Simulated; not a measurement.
**H$_{2}$: geometry relaxation**

The run: geometry relaxation of H$_{2}$. Method and program: RKS PBE0-D4/def2-TZVP.

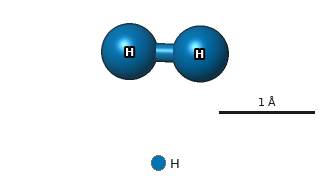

The starting structure (ball-and-stick view, seen at a tilt). Bond lengths as drawn: H–H 0.75 Å.

Input file:
```yaml
crystal:
  periodic: [false, false, false]
  atoms:
    - {symbol: H, position_ang: [3.024576, -0.573476, 2.305936]}
    - {symbol: H, position_ang: [2.473367, -0.185439, 1.983548]}
basis:
  gaussian: {orbitals: def2-TZVP}
hamiltonian: {xc: pbe0, dispersion: d4}
relax: {f_tol: 0.005, max_steps: 200}
```

Launch command:
```bash
dft run in.yaml --threads 4 --pin off --events-out ev --progress --plain --max-ram 41984MiB --backend cpu
```

Log:
```
Functional definition: PBE0
  name "PBE0"
  cite "Adamo & Barone, J. Chem. Phys. 110, 6158 (1999) doi:10.1063/1.478522"
  cite "Perdew, Burke & Ernzerhof, Phys. Rev. Lett. 77, 3865 (1996) doi:10.1103/PhysRevLett.77.3865"
  parent pbe
  parameter a = 0.25
  parameter kappa = 0.804
  parameter beta = 0.06672455060314922
  exchange = (1 - a)*pbe_x(kappa = kappa, mu = beta*pi^2/3) + a*exact_x
  correlation = pbe_c(beta = beta)
88 factors; their error is unknown
mean field evaluation 1: about -31.7046 eV, gradient 5.0e0 eV
mean field evaluation 2: about -31.7888 eV, gradient 7.3e-1 eV
mean field evaluation 4: about -31.7886 eV, gradient 6.0e-2 eV
mean field evaluation 8: about -31.7886 eV, gradient 1.7e-5 eV
mean field -31.78863045 eV, -1.1682106219 hartree, gradient 1.7e-5 eV, S^2 0.000000; 0 other end points of the search recorded, 0 dependent functions left out
the calculation of the forces begins
reference -31.78864632 eV, -1.1682112051 hartree; 1, 1 occupied and 11, 11 virtual orbitals, 88 factors
relax step   1: F+E_penalty+E_count = -31.79023736 eV  Δ(F+E_penalty+E_count) = +0.000e0 eV  max|allowed force component| = 2.930e-2 eV/Å  Δτ_max = 0.0000 Å  (15 SCF iters, accepted)
these checks for a lower state are left out or cut short: starts, cluster_reference, orbital_swaps, neighbouring_geometries, increment
88 factors; their error is unknown
mean field -31.78865274 eV, -1.1682114410 hartree, gradient 7.8e-5 eV, S^2 0.000000; 0 other end points of the search recorded, 0 dependent functions left out
the calculation of the forces begins
reference -31.78866860 eV, -1.1682120239 hartree; 1, 1 occupied and 11, 11 virtual orbitals, 88 factors
relax step   2: F+E_penalty+E_count = -31.79025929 eV  Δ(F+E_penalty+E_count) = -2.192e-5 eV  max|allowed force component| = 7.175e-4 eV/Å  Δτ_max = 0.0005 Å  (12 SCF iters, accepted)
88 factors; their error is unknown
mean field evaluation 16: about -31.7887 eV, gradient 7.8e-5 eV
mean field -31.78865274 eV, -1.1682114410 hartree, gradient 7.8e-5 eV, S^2 0.000000; 1 other end points of the search recorded, 0 dependent functions left out
the calculation of the forces begins
reference -31.78866860 eV, -1.1682120239 hartree; 1, 1 occupied and 11, 11 virtual orbitals, 88 factors
Total energy: -31.79027515 eV, -1.1682710635 hartree
Atom 0 at     3.024179    -0.573196     2.305704 Å, force    -0.000718     0.000505    -0.000420 eV/Å
Atom 1 at     2.473764    -0.185719     1.983780 Å, force     0.000718    -0.000505     0.000420 eV/Å
Dipole moment:    -0.000000     0.000000    -0.000000 e Å
```

Trajectory as extended XYZ (Å, eV, eV/Å), 2 frames, from step=1 to step=2:
```
2
Properties=species:S:1:pos:R:3:forces:R:3 step=1 energy=-31.79024
H     3.0246   -0.5735    2.3059   -0.0293   0.0206  -0.0171
H     2.4734   -0.1854    1.9835    0.0293  -0.0206   0.0171
2
Properties=species:S:1:pos:R:3:forces:R:3 step=2 energy=-31.79026
H     3.0242   -0.5732    2.3057   -0.0007   0.0005  -0.0004
H     2.4738   -0.1857    1.9838    0.0007  -0.0005   0.0004
```

Key numbers:

```csv
quantity,value
outcome,converged
total energy,−31.7903 eV
mean-field energy,−31.7887 eV
dispersion energy,−0.0016 eV
SCF solution under orbital rotations,stable
largest force (length of the vector) at the end,0.001 eV/Å
dipole moment,0.00 D
hardware,"4 CPU threads, shared host"
peak memory,1.2 GiB
```

Run time: the PBE0-D4/def2-TZVP relaxation behind this (2 atoms in its input) took 0.15 s (wall time) on 4 threads of AMD EPYC 7R13. The machine was shared, and the program was a development build.
